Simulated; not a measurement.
# Dielectric function of BaTe

BaTe in the cubic space group Fm3̄m, with a = 6.820 Å. The run used PBE and spin–orbit coupling, from independent transitions between the bands, on a mesh of 8 × 8 × 8 k-points, with Gaussian lines of 0.25 eV full width.

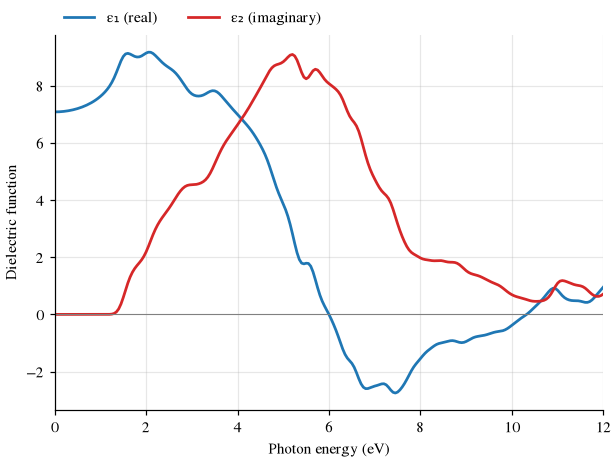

With the ions held still, the dielectric constant at zero frequency is 7.08; its root, 2.66, is the refractive index between the lattice vibrations and the gap. ε₂ is largest at 5.2 eV, where it reaches 9.09, with a further clear peak at 11.1 eV. Between 6.0 and 10.3 eV ε₁ is negative; at normal incidence a surface reflects 21 to 51 % of that light. The smallest vertical gap on the mesh is 1.48 eV.

Small bumps, above all near the onset, can be left over from the k-mesh. The attraction between electron and hole is left out; it would move strength to lower energies. Local fields are left out too. The smallest gap of all, 1.15 eV on the mesh, is indirect; the weak absorption that sets in there needs phonons and is missing here. PBE as a rule gives too small gaps, so direct absorption probably starts at a higher energy in the real crystal.

Values given without a source come from calculations.

The run (SCF and optical response, PBE, spin-orbit, BaTe, 2 atoms, k-mesh 6×6×6, cutoff 420 eV, dense mesh 8×8×8) took 48 s on 4 threads of Intel Xeon 6975P-C (Granite Rapids), shared host.
